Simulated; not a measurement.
# Counting the atoms in a cell of AgBr

AgBr in the cubic space group F4̄3m, a = 6.029 Å. Cell and atoms were relaxed with LDA.

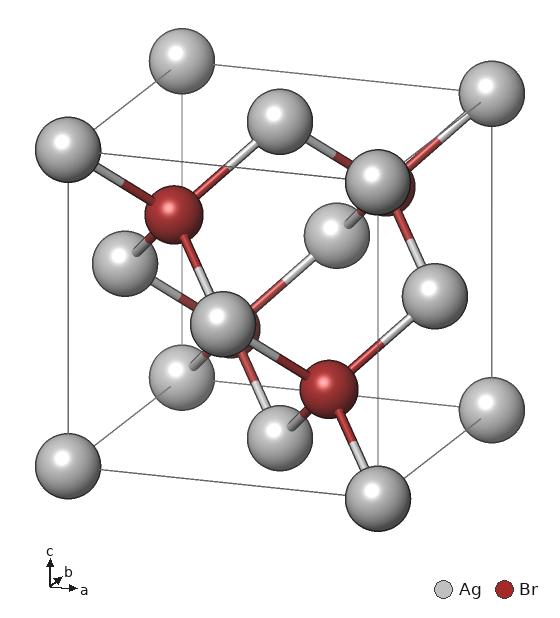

An atom on a face belongs half to this cell, one on an edge a quarter and one at a corner an eighth, since the neighbouring cells share it. That gives:

```
element        place  drawn  share of each  atoms
     Ag  at a corner      8            1/8      1
     Ag    on a face      6            1/2      3
     Br       inside      4              1      4
```

So the cell holds 4 Ag and 4 Br, which is four formula units of AgBr.

Its volume is 219.11 Å³ and the atoms in it weigh 751.09 u, so the density is 751.09 × 1.6605 / 219.11 = 5.69 g/cm³.

This is not the usual form of AgBr, which has the space group Fm3̄m.

Measured cost: 3.5 s on 4 threads of Arm Neoverse V2, shared host (cell relaxation, LDA, AgBr, 2 atoms, k-mesh 8×8×8, cutoff 420 eV).
